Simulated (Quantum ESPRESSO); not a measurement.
# Angle-resolved view of bilayer H-MoS2, part 3 of 6

How far below the vacuum do the levels of bilayer H-MoS2 lie, and where along the normal do they sit?

What experiments report for this system:
- Band energy, splitting of the two upper valence bands at Gamma (interlayer coupling of S pz): 720 meV (static ARPES, 80 eV photons; epitaxial bilayer on Ag(111); 70 K; Bilayer supported on metallic Ag(111), not freestanding). “Momentum-resolved linear dichroism in bilayer MoS2”, 2019, arxiv:1910.01848.
- Spin–orbit splitting, A-B exciton energy separation at K, 2H bilayer (includes interlayer coupling): 180 meV (photoluminescence; exfoliated natural bilayer encapsulated in hBN; 5 K; exciton energy difference including interlayer coupling, not pure spin-orbit splitting; disagrees with the paper's quoted A and B energies (140 meV)). “The optical response of artificially twisted MoS2 bilayers”, 2021, pmc:8382769.
- Band energy, upper valence subband at Gamma (VB maximum), binding energy against Fermi level (approximate): 1.3 eV (ARPES; MBE-grown, nominal 1.4 ML, bilayer growth on graphene/Ir(111); 20 K; Mixed-thickness sample (1.4 ML total coverage); relative to the substrate-dependent Fermi level). “Narrow photoluminescence peak of epitaxial MoS2 on graphene/Ir(111)”, 2018, arxiv:1809.01886.

Quantum ESPRESSO 7.5; DFT, PBEsol, plane waves, ultrasoft GBRV pseudopotentials, scalar-relativistic (the session's first sound run).

So far, gap on the k-mesh (eV): step 3 (relaxing the atoms) 0.912.

### Step 4. Self-consistent run

The self-consistent run comes first.

Input file scf.in:

```
&control
  calculation = 'scf'
  prefix = 'pes'
  outdir = './tmp'
  pseudo_dir = './pp'
  tprnfor = .true.
/
&system
  ibrav = 0
  nat = 6
  ntyp = 2
  ecutwfc = 40.0
  ecutrho = 200.0
  occupations = 'smearing'
  nbnd = 34
  smearing = 'fd'
  degauss = 0.00147
/
&electrons
  conv_thr = 3.6e-08
  mixing_beta = 0.3
  electron_maxstep = 120
  mixing_mode = 'local-TF'
/
ATOMIC_SPECIES
S 32.0600 s_pbesol_v1.4.uspp.F.UPF
Mo 95.9500 mo_pbesol_v1.uspp.F.UPF
CELL_PARAMETERS angstrom
 3.168999940 0.000000000 0.000000000
 -1.584499970 2.744433170 0.000000000
 0.000000000 0.000000000 24.292295430
ATOMIC_POSITIONS crystal
S 0.333333330 0.666666670 0.684242160
Mo 0.666666670 0.333333330 0.620724500
S 0.333333330 0.666666670 0.557213620
S 0.666666670 0.333333330 0.442786380
Mo 0.333333330 0.666666670 0.379275500
S 0.666666670 0.333333330 0.315757840
K_POINTS automatic
12 12 1 0 0 0
```

The run is started by

```sh
$ OMP_NUM_THREADS=1 mpirun -n 4 pw.x -nk 4 -in scf.in > scf.out
```

The log of the run:

```text
[banner, memory and clock lines left out]
Program PWSCF v.7.5 starts

          URL

     Message from routine setup:
     using ibrav=0 with symmetry is DISCOURAGED, use correct ibrav instead

     G-vector sticks info

     bravais-lattice index     =            0
     lattice parameter (alat)  =       5.9885  a.u.
     unit-cell volume          =    1425.7391 (a.u.)^3
     number of atoms/cell      =            6
     number of atomic types    =            2
     number of electrons       =        52.00
     number of Kohn-Sham states=           34
     kinetic-energy cutoff     =      40.0000  Ry
     charge density cutoff     =     200.0000  Ry
     scf convergence threshold =      3.6E-08
     mixing beta               =       0.3000
     number of iterations used =            8  local-TF  mixing
     Exchange-correlation= SLA  PW   PSX  PSC
                           (   1   4  10   8   0   0   0)

     celldm(1)=   5.988542  celldm(2)=   0.000000  celldm(3)=   0.000000
     celldm(4)=   0.000000  celldm(5)=   0.000000  celldm(6)=   0.000000

     crystal axes: (cart. coord. in units of alat)
               a(1) = (   1.000000   0.000000   0.000000 )
               a(2) = (  -0.500000   0.866025   0.000000 )
               a(3) = (   0.000000   0.000000   7.665603 )

     reciprocal axes: (cart. coord. in units 2 pi/alat)
               b(1) = (  1.000000  0.577351 -0.000000 )
               b(2) = (  0.000000  1.154701  0.000000 )
               b(3) = (  0.000000 -0.000000  0.130453 )

     PseudoPot. # 1 for S  read from file:
     ./pp/s_pbesol_v1.4.uspp.F.UPF
     Pseudo is Ultrasoft + core correction, Zval =  6.0
     Generated by new atomic code, or converted to UPF format
     Using radial grid of  907 points,  6 beta functions with:
                l(1) =   0
                l(2) =   0
                l(3) =   1
                l(4) =   1
                l(5) =   2
                l(6) =   2
     Q(r) pseudized with  8 coefficients,  rinner =    1.300   1.300   1.300
                                                       1.300   1.300

     PseudoPot. # 2 for Mo read from file:
     ./pp/mo_pbesol_v1.uspp.F.UPF
     Pseudo is Ultrasoft + core correction, Zval = 14.0
     Generated by new atomic code, or converted to UPF format
     Using radial grid of  889 points,  6 beta functions with:
                l(1) =   0
                l(2) =   0
                l(3) =   1
                l(4) =   1
                l(5) =   2
                l(6) =   2
     Q(r) pseudized with  6 coefficients,  rinner =    1.000   1.000   1.000
                                                       1.000   1.000

     atomic species   valence    mass     pseudopotential
     S                 6.00    32.06000     S ( 1.00)
     Mo               14.00    95.95000     Mo( 1.00)

     12 Sym. Ops., with inversion, found

   Cartesian axes

     site n.     atom                  positions (alat units)
         1        S      tau(   1) = (  -0.0000000   0.5773500   5.2451288  )
         2        Mo     tau(   2) = (   0.5000000   0.2886750   4.7582276  )
         3        S      tau(   3) = (  -0.0000000   0.5773500   4.2713784  )
         4        S      tau(   4) = (   0.5000000   0.2886750   3.3942246  )
         5        Mo     tau(   5) = (  -0.0000000   0.5773500   2.9073754  )
         6        S      tau(   6) = (   0.5000000   0.2886750   2.4204742  )

     number of k points=    19  Fermi-Dirac smearing, width (Ry)=  0.0015
                       cart. coord. in units 2pi/alat
        k(    1) = (   0.0000000   0.0000000   0.0000000), wk =   0.0138889
        k(    2) = (   0.0000000   0.0962251   0.0000000), wk =   0.0833333
        k(    3) = (   0.0000000   0.1924502   0.0000000), wk =   0.0833333
        k(    4) = (   0.0000000   0.2886753   0.0000000), wk =   0.0833333
        k(    5) = (   0.0000000   0.3849004   0.0000000), wk =   0.0833333
        k(    6) = (   0.0000000   0.4811254   0.0000000), wk =   0.0833333
        k(    7) = (   0.0000000  -0.5773505   0.0000000), wk =   0.0416667
        k(    8) = (   0.0833333   0.1443376   0.0000000), wk =   0.0833333
        k(    9) = (   0.0833333   0.2405627   0.0000000), wk =   0.1666667
        k(   10) = (   0.0833333   0.3367878   0.0000000), wk =   0.1666667
        k(   11) = (   0.0833333   0.4330129   0.0000000), wk =   0.1666667
        k(   12) = (   0.0833333   0.5292380   0.0000000), wk =   0.1666667
        k(   13) = (   0.1666667   0.2886753   0.0000000), wk =   0.0833333
        k(   14) = (   0.1666667   0.3849004   0.0000000), wk =   0.1666667
        k(   15) = (   0.1666667   0.4811254   0.0000000), wk =   0.1666667
        k(   16) = (   0.1666667   0.5773505   0.0000000), wk =   0.0833333
        k(   17) = (   0.2500000   0.4330129   0.0000000), wk =   0.0833333
        k(   18) = (   0.2500000   0.5292380   0.0000000), wk =   0.1666667
        k(   19) = (   0.3333333   0.5773505   0.0000000), wk =   0.0277778

     Dense  grid:    68241 G-vectors     FFT dimensions: (  27,  27, 216)

     Smooth grid:    48473 G-vectors     FFT dimensions: (  25,  25, 192)

     Initial potential from superposition of free atoms

     starting charge      51.9979, renormalised to      52.0000

     negative rho (up, down):  3.146E-03 0.000E+00
     Starting wfcs are   42 randomized atomic wfcs

     per-process dynamical memory:    64.9 Mb

     Self-consistent Calculation

     iteration #  1     ecut=    40.00 Ry     beta= 0.30
     Davidson diagonalization with overlap
     ethr =  1.00E-02,  avg # of iterations =  2.2

     Threshold (ethr) on eigenvalues was too large:
     Diagonalizing with lowered threshold

     Davidson diagonalization with overlap
     ethr =  3.20E-04,  avg # of iterations =  3.1

     negative rho (up, down):  2.061E-03 0.000E+00

     total energy              =    -375.18939802 Ry
     estimated scf accuracy    <       0.21442945 Ry

     iteration #  2     ecut=    40.00 Ry     beta= 0.30
     Davidson diagonalization with overlap
     ethr =  4.12E-04,  avg # of iterations =  1.0

     negative rho (up, down):  4.760E-04 0.000E+00

     total energy              =    -375.11045027 Ry
     estimated scf accuracy    <       0.16028961 Ry

     iteration #  3     ecut=    40.00 Ry     beta= 0.30
     Davidson diagonalization with overlap
     ethr =  3.08E-04,  avg # of iterations =  2.0

     negative rho (up, down):  5.075E-04 0.000E+00

     total energy              =    -375.14447210 Ry
     estimated scf accuracy    <       0.02433078 Ry

     iteration #  4     ecut=    40.00 Ry     beta= 0.30
[...]
ethr =  6.64E-06,  avg # of iterations =  1.7

     negative rho (up, down):  1.121E-03 0.000E+00

     total energy              =    -375.14584612 Ry
     estimated scf accuracy    <       0.00182351 Ry

     iteration #  8     ecut=    40.00 Ry     beta= 0.30
     Davidson diagonalization with overlap
     ethr =  3.51E-06,  avg # of iterations =  2.4

     negative rho (up, down):  2.622E-03 0.000E+00

     total energy              =    -375.14612042 Ry
     estimated scf accuracy    <       0.00093532 Ry

     iteration #  9     ecut=    40.00 Ry     beta= 0.30
     Davidson diagonalization with overlap
     ethr =  1.80E-06,  avg # of iterations =  2.0

     negative rho (up, down):  3.051E-03 0.000E+00

     total energy              =    -375.14623331 Ry
     estimated scf accuracy    <       0.00027626 Ry

     iteration # 10     ecut=    40.00 Ry     beta= 0.30
     Davidson diagonalization with overlap
     ethr =  5.31E-07,  avg # of iterations =  2.6

     negative rho (up, down):  3.403E-03 0.000E+00

     total energy              =    -375.14634897 Ry
     estimated scf accuracy    <       0.00029720 Ry

     iteration # 11     ecut=    40.00 Ry     beta= 0.30
     Davidson diagonalization with overlap
     ethr =  5.31E-07,  avg # of iterations =  1.2

     negative rho (up, down):  3.330E-03 0.000E+00

     total energy              =    -375.14624159 Ry
     estimated scf accuracy    <       0.00024992 Ry

     iteration # 12     ecut=    40.00 Ry     beta= 0.30
     Davidson diagonalization with overlap
     ethr =  4.81E-07,  avg # of iterations =  2.0

     negative rho (up, down):  3.318E-03 0.000E+00

     total energy              =    -375.14627880 Ry
     estimated scf accuracy    <       0.00000463 Ry

     iteration # 13     ecut=    40.00 Ry     beta= 0.30
     Davidson diagonalization with overlap
     ethr =  8.91E-09,  avg # of iterations =  4.9

     negative rho (up, down):  3.407E-03 0.000E+00

     total energy              =    -375.14628094 Ry
     estimated scf accuracy    <       0.00000563 Ry

     iteration # 14     ecut=    40.00 Ry     beta= 0.30
     Davidson diagonalization with overlap
     ethr =  8.91E-09,  avg # of iterations =  3.0

     negative rho (up, down):  3.398E-03 0.000E+00

     total energy              =    -375.14628267 Ry
     estimated scf accuracy    <       0.00000356 Ry

     iteration # 15     ecut=    40.00 Ry     beta= 0.30
     Davidson diagonalization with overlap
     ethr =  6.84E-09,  avg # of iterations =  2.0

     negative rho (up, down):  3.397E-03 0.000E+00

     total energy              =    -375.14628304 Ry
     estimated scf accuracy    <       0.00000013 Ry

     iteration # 16     ecut=    40.00 Ry     beta= 0.30
     Davidson diagonalization with overlap
     ethr =  2.54E-10,  avg # of iterations =  4.1

     negative rho (up, down):  3.403E-03 0.000E+00

     End of self-consistent calculation

          k = 0.0000 0.0000 0.0000 (  6009 PWs)   bands (ev):

   -58.5257 -58.5257 -32.7072 -32.7071 -32.4838 -32.4838 -32.4838 -32.4837
   -12.1084 -11.8730 -10.7483 -10.3956  -3.9303  -3.1878  -0.5008  -0.5008
    -0.4885  -0.4885  -0.1622   0.6363   0.6363   0.6796   0.6796   1.1440
     2.0921   2.9740   5.0064   5.0064   5.0376   5.0376   5.2756   5.2756
     5.4190   5.4190

          k = 0.0000 0.0962 0.0000 (  6013 PWs)   bands (ev):

   -58.5230 -58.5230 -32.7018 -32.7017 -32.5112 -32.5112 -32.4900 -32.4899
   -12.0022 -11.7677 -10.7005 -10.3589  -3.8150  -3.0740  -0.7364  -0.7163
    -0.4738  -0.3928  -0.3754   0.1890   0.4674   0.5145   0.8637   1.4034
     2.0680   2.7628   4.8955   4.9180   5.0842   5.0853   5.1432   5.2254
     5.2405   5.3190

          k = 0.0000 0.1925 0.0000 (  6063 PWs)   bands (ev):

   -58.5157 -58.5157 -32.6870 -32.6869 -32.5856 -32.5856 -32.5069 -32.5069
   -11.6995 -11.4692 -10.5643 -10.2553  -3.5219  -2.8018  -1.2883  -1.2268
    -1.0117  -0.4954  -0.0956  -0.0595   0.0757   0.1260   0.9559   1.4580
     1.9026   2.1610   4.5535   4.7584   4.8121   4.8243   5.0226   5.1584
     5.6084   5.7110

          k = 0.0000 0.2887 0.0000 (  6060 PWs)   bands (ev):

   -58.5055 -58.5055 -32.6858 -32.6858 -32.6667 -32.6666 -32.5299 -32.5299
   -11.2484 -11.0304 -10.3621 -10.1061  -3.2622  -2.6946  -1.8673  -1.6272
    -1.5113  -1.1627  -0.3760  -0.3113   0.3358   0.3908   0.7453   1.1660
     1.4575   1.5602   4.3222   4.5476   4.7334   4.7464   5.0881   5.5610
     6.0146   6.1990

          k = 0.0000 0.3849 0.0000 (  6074 PWs)   bands (ev):

[...]
6.2982   6.5649

          k = 0.0000 0.4811 0.0000 (  6074 PWs)   bands (ev):

[...]
6.4430   6.7698

          k = 0.0000-0.5774 0.0000 (  6068 PWs)   bands (ev):

[...]
6.4845   6.8332

          k = 0.0833 0.1443 0.0000 (  6062 PWs)   bands (ev):

[...]
5.5514   5.6205

          k = 0.0833 0.2406 0.0000 (  6075 PWs)   bands (ev):

[...]
6.0034   6.1755

          k = 0.0833 0.3368 0.0000 (  6078 PWs)   bands (ev):

[...]
6.3258   6.6247

          k = 0.0833 0.4330 0.0000 (  6093 PWs)   bands (ev):

[...]
6.4009   6.8243

          k = 0.0833 0.5292 0.0000 (  6107 PWs)   bands (ev):

[...]
6.4714   6.7319

          k = 0.1667 0.2887 0.0000 (  6080 PWs)   bands (ev):

[...]
6.3978   6.7121

          k = 0.1667 0.3849 0.0000 (  6086 PWs)   bands (ev):

[...]
6.5619   7.0114

          k = 0.1667 0.4811 0.0000 (  6122 PWs)   bands (ev):

[...]
6.5527   7.0339

          k = 0.1667 0.5774 0.0000 (  6130 PWs)   bands (ev):

[...]
6.5585   6.9650

          k = 0.2500 0.4330 0.0000 (  6130 PWs)   bands (ev):

[...]
6.7341   7.1870

          k = 0.2500 0.5292 0.0000 (  6146 PWs)   bands (ev):

   -58.4816 -58.4816 -32.8139 -32.8139 -32.6909 -32.6909 -32.6184 -32.6184
    -9.8916  -9.8149  -9.7277  -9.6931  -3.2626  -3.1261  -2.9810  -2.8377
    -1.8744  -1.5771  -1.3077  -1.0644  -0.8548  -0.6002   0.1728   0.4979
     1.9196   2.0440   4.1198   4.1780   5.0441   5.5357   5.6040   5.8090
     6.9109   7.2155

          k = 0.3333 0.5774 0.0000 (  6180 PWs)   bands (ev):

   -58.4802 -58.4802 -32.7849 -32.7849 -32.7365 -32.7365 -32.6157 -32.6157
    -9.7693  -9.7693  -9.6715  -9.6715  -3.4081  -3.2645  -2.5412  -2.5412
    -2.0635  -1.8534  -1.4650  -1.4650  -0.6955  -0.6955   0.2114   0.2114
     2.1160   2.2447   3.8859   3.8859   4.9373   5.6832   5.8526   5.8526
     7.1917   7.1917

     the Fermi energy is     3.4109 ev

!    total energy              =    -375.14628307 Ry
     estimated scf accuracy    <       0.00000002 Ry
     smearing contrib. (-TS)   =      -0.00000000 Ry
     internal energy E=F+TS    =    -375.14628307 Ry

     The total energy is F=E-TS. E is the sum of the following terms:
     one-electron contribution =   -2673.36850847 Ry
     hartree contribution      =    1343.53654190 Ry
     xc contribution           =     -72.04145228 Ry
     ewald contribution        =    1026.72713578 Ry

     convergence has been achieved in  16 iterations

     negative rho (up, down):  3.403E-03 0.000E+00

     Forces acting on atoms (cartesian axes, Ry/au):

     atom    1 type  1   force =     0.00000000    0.00000000    0.00334983
     atom    2 type  2   force =    -0.00000000   -0.00000000    0.00316814
     atom    3 type  1   force =     0.00000000    0.00000000    0.00016264
     atom    4 type  1   force =     0.00000000   -0.00000000   -0.00016264
     atom    5 type  2   force =     0.00000000    0.00000000   -0.00316814
     atom    6 type  1   force =     0.00000000   -0.00000000   -0.00334983

     Total force =     0.006525     Total SCF correction =     0.000360

     XML data file, charge density, pseudopotentials, collected wavefunctions

                                        0.00s GPU  (     290 calls)
```

Run time: 19 s. Hardware: 4 MPI ranks of AMD EPYC 9R45, shared host; 77 s of CPU time.

Numbers from this step:

```yaml
free_energy: -5104.1252 eV
```

### Step 5. Planar potential and vacuum level

pp.x writes the bare plus Hartree potential and average.x takes its planar mean, whose flat part in the vacuum is the vacuum level.

Input file pp.in:

```
&inputpp
  prefix = 'pes'
  outdir = './tmp'
  filplot = 'v.dat'
  plot_num = 11
/
```

Input file average.in:

```
1
v.dat
1.0
400
3
3.779
```

The run is started by

```sh
$ OMP_NUM_THREADS=1 pp.x -in pp.in > pp.out
$ OMP_NUM_THREADS=1 average.x < average.in > average.out
```

The log of the run:

```text
[banner, memory and clock lines left out]
Program POST-PROC v.7.5 starts

          URL

     ./tmp/pes.save/

     IMPORTANT: XC functional enforced from input :
     Exchange-correlation= PBESOL
                           (   1   4  10   8   0   0   0)
     Any further DFT definition will be discarded
     Please, verify this is what you really want

     G-vector sticks info

     negative rho (up, down):  3.403E-03 0.000E+00

     Calling punch_plot, plot_num =  11
     Writing data to file  v.dat
     Message from routine chdens:
     namelist plot not found or invalid, exiting
```

The job ended after 2.7 s (1 MPI rank).

Numbers from this step:

| Property | Result |
| --- | --- |
| ionisation potential, upper face | 5.257 eV |
| upper vacuum level less the lowest empty level (Kohn–Sham affinity) | 4.345 eV |
| ionisation potential, lower face | 5.257 eV |

The planar mean, electrostatic potential oscillates, so the rows of the table below give means over windows of 1.91 Å about each position, cut where the curve ends. Its maxima inside the range that stand out by 2 % of the span (Å: eV): 8.3: -6.71, 10.1: -6.70, 12.1: 4.03, 14.2: -6.70, 16.0: -6.71. Its minima: 7.7: -14.3, 9.2: -27.9, 10.7: -14.3, 13.5: -14.3, 15.1: -27.9, 16.6: -14.3.

From the valence-band maximum. Table of planar mean, electrostatic potential by z; means over each step:

```tsv
z (Å)	planar mean, electrostatic potential (eV)
0.95	5.26
2.86	5.26
4.77	5.24
6.68	-0.328
8.59	-16.2
10.50	-10.2
12.41	0.0917
14.32	-15.6
16.23	-11.6
18.14	3.84
20.05	5.25
21.96	5.26
23.87	5.26
```

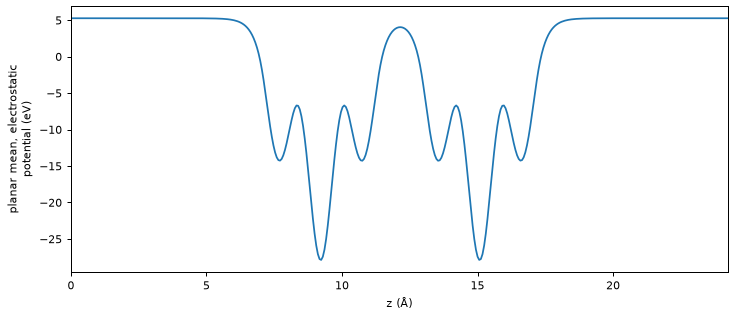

Planar mean, electrostatic potential against z.

(Continued in part 4 of 6.)

[Logs are printed without paths, hosts, clocks, repeated set-up lines and the standing remarks that a program may print on its own settings, such as how far it seeks lower states.]

[Hosts, paths, dates, database ids (printed as entryN), source tags and the programs' standing remarks are cut or masked in the printed files.]

[Maps of the electrostatic potential energy from the unnamed code leave out the sawtooth potential of an applied field or a dipole correction, so their vacuum need not be flat; work functions include it.]
